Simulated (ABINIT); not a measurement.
Related calculations, starting from InP (F-43m).

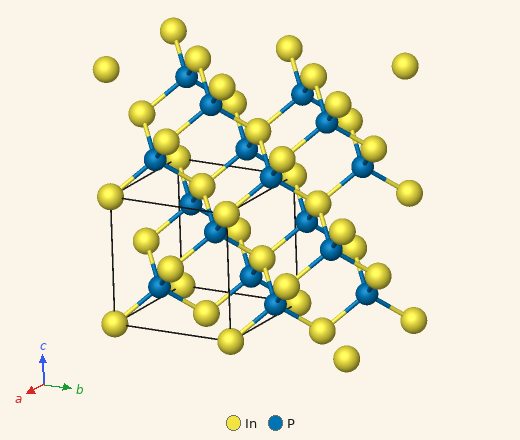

The structure (indium yellow, phosphorus blue). Bonds to atoms that aren't drawn are left out. 1×2×2 conventional cells are drawn. Some periodic images of atoms are drawn too.

Symmetry: F-43m, No. 216, cubic system. Conventional cell: a = 5.869 Å, b = 5.869 Å, c = 5.869 Å, α = 90.00°, β = 90.00°, γ = 90.00°. Nearest to In lie 4 P at 2.54 Å. Nearest to P lie 4 In at 2.54 Å. Farther neighbours are not listed.

```xyz
2
Lattice="0.0000 2.9343 2.9343 2.9343 0.0000 2.9343 2.9343 2.9343 0.0000" Properties=species:S:1:pos:R:3 pbc="T T T"
In    0.0000    0.0000    0.0000
P     1.4672    1.4672    1.4672
```

The cell and positions come from the Crystallography Open Database and are kept as given unless a step says otherwise.

One G0W0 run on LDA (4×4×4 mesh, 187 bands, screening to 179.6 eV, Godby-Needs plasmon pole) corrected all points of the mesh. The rows give the highest filled level at some of them and its correction, each set counted from its own valence top. Program: ABINIT 10.8.3.

```csv
k point,LDA level (eV),correction (eV)
"(-0.250, 0.500, 0.250)",-2.958,0.055
"(0.500, 0.250, 0.000)",-1.761,0.025
"(0.250, 0.250, 0.000)",-1.43,0.038
"(-0.250, 0.250, 0.000)",-1.041,0.028
"(0.250, 0.000, 0.000)",-0.567,0.025
Γ,0,0.000
```

Fit the values against the LDA level by a straight line and predict the withheld point, (0.500, 0.500, 0.000) (LDA level = -2.345). How good is the prediction?

Least squares: the means are x = -1.293 and y = 0.029 eV; Σ(x − x̄)(y − ȳ) = -0.08383 and Σ(x − x̄)² = 5.273, so the slope is -0.0159.

correction: 0.008 −0.01590 x eV, with an r.m.s. residual of 0.007 eV. It predicts 0.045 eV; the run gave 0.012 eV, a miss of −0.033 eV, 60 % of the range of the series. The form is too simple for this series.

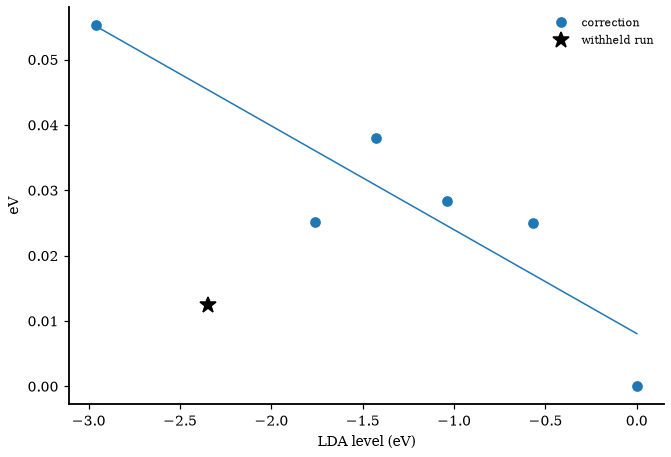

The fit and the withheld run.

A rigid shift has slope zero. Here the highest filled band is squeezed by 1.6 %, and over these points the correction spans 0.06 eV.

Limits: not at the basis limit; screening runs away on this mesh; no spin-orbit coupling; coarse k mesh.

Wall times in the study that this comes from, which may hold more runs than are used here (ABINIT, LDA, InP, 2 atoms, cutoff 33 Ha), all on 8 MPI ranks of Arm Neoverse N1, shared host:

| run | k-mesh | bands | screening cutoff | frequencies | wall time |
| --- | --- | --- | --- | --- | --- |
| SCF | 6×6×6 | – | – | – | 12 s |
| states at fixed density | 4×4×4 | 195 | – | – | 47 s |
| screening | 4×4×4 | 187 | 6.6 Ha | plasmon pole | 85 s |
| G0W0 self-energy | 4×4×4 | 187 | 6.6 Ha | plasmon pole | 5.9 min |

Each time is that of one step. Some steps read the files of earlier runs, which need not all be listed here.

[Paths, hosts, dates, memory and timing lines, banners, echoed tables and standing remarks are left out of the program output.]

[Logs are printed without paths, hosts, clocks, repeated set-up lines and the standing remarks that a program may print on its own settings, such as how far it seeks lower states.]

[Runs of the session that timed out or met a known fault of the program may be left out.]

[Hosts, paths, dates, database ids (printed as entryN), source tags and the programs' standing remarks are cut or masked in the printed files.]

[G0W0 gaps are taken among the corrected bands and points alone; a level outside them can change the order at an edge.]

[Where the unnamed code stands beside ABINIT at settings called matched, ABINIT's density can come from a denser mesh and the files from another edition; pairs whose starting gaps differed by over 0.03 eV were left out, so agreement reads better than it is.]
